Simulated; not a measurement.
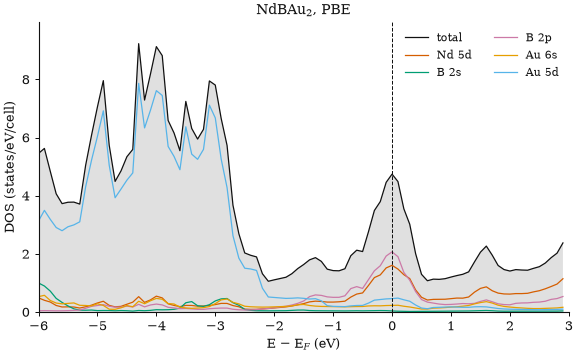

Density of states. Energies are counted from the Fermi level. The partial curves are projected on Löwdin-orthogonalised atomic shells.

System: NdBAu2, space group P4/mmm (No. 123), 4 atoms in the cell.

Computed with an electronic-structure code: DFT PBE, scalar-relativistic, plane waves, PAW; 4f electrons in the core of a trivalent norm-conserving potential, no spin polarisation, 12×12×10 k mesh, 660 eV cutoff.

### What is the density of states at the Fermi level?

It is a metal. The density of states at the Fermi level is about 4.2 per eV and cell (mean within 0.25 eV), or 1.1 per atom.

### Which states dominate at the Fermi level?

By projected weight, the states within 0.3 eV of the Fermi level are B 2p (45 %) and Nd 5d (35 %).

### Where is the centre of the Au 5d band?

Over the range shown, the centre of the Au 5d weight lies 3.9 eV below the Fermi level, and the shell is essentially full.

The open f shell carries no moment in this run, so this isn't likely the ground state. The structure is an invented one, so it need not be a known or stable phase. Spin-orbit coupling is left out, which matters for Au and Nd.

Timing: the PBE single point behind this (4 atoms in its input) took 2 min of wall time on one thread of Arm Neoverse V1, with a peak memory of 1.1 GiB. Command: `dft run input.yaml --threads 1 --pin off --max-ram 2560MiB --backend cpu --events-out ev --progress --plain --runs-dir out`. The host was shared, so the time is rough. The program was a development build.
